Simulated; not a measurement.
# Neighbours in InPd, shell by shell

InPd in the cubic space group Pm3̄m; a = 3.247 Å. This is the relaxed structure, by PBEsol.

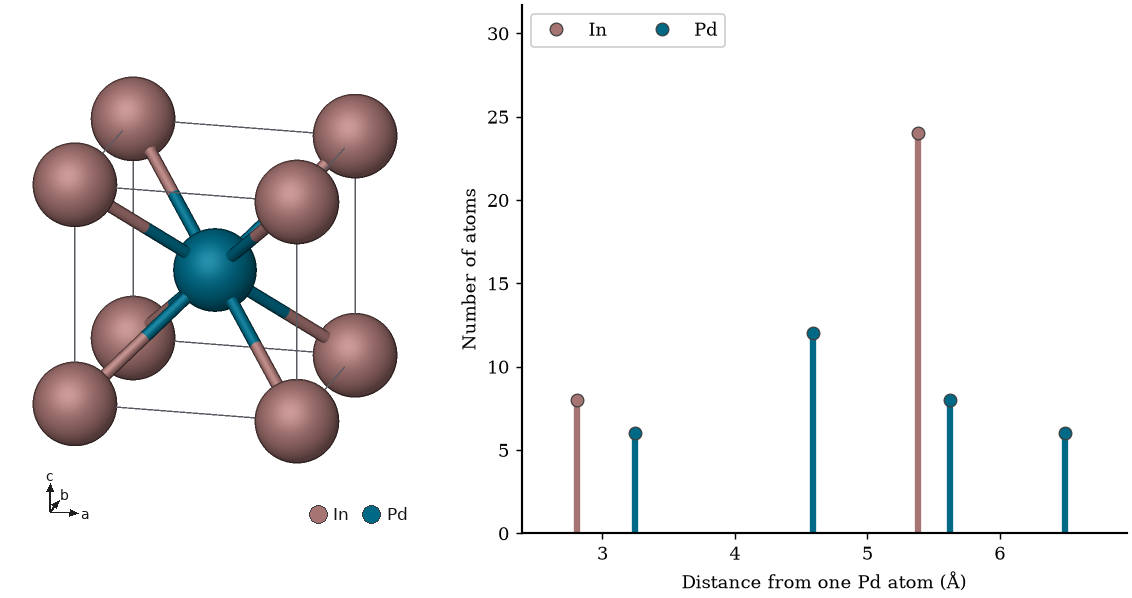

Counting outward from one Pd, the atoms come in shells: 8 In at 2.81 Å, 6 Pd at 3.25 Å, 12 Pd at 4.59 Å and 24 In at 5.38 Å. A pair distribution function has its peaks at these distances, each broadened by the atoms' motion. The nearest other Pd atoms lie 3.25 Å away, 1.15 times as far as the first shell.

| distance (Å) | element | atoms |
| --- | --- | --- |
| 2.812 | In | 8 |
| 3.247 | Pd | 6 |
| 4.592 | Pd | 12 |
| 5.384 | In | 24 |
| 5.624 | Pd | 8 |
| 6.494 | Pd | 6 |

Measured cost: 6.4 s on 4 threads of Arm Neoverse V1, shared host (cell relaxation, PBEsol, InPd, 2 atoms, k-mesh 16×16×16, cutoff 420 eV).
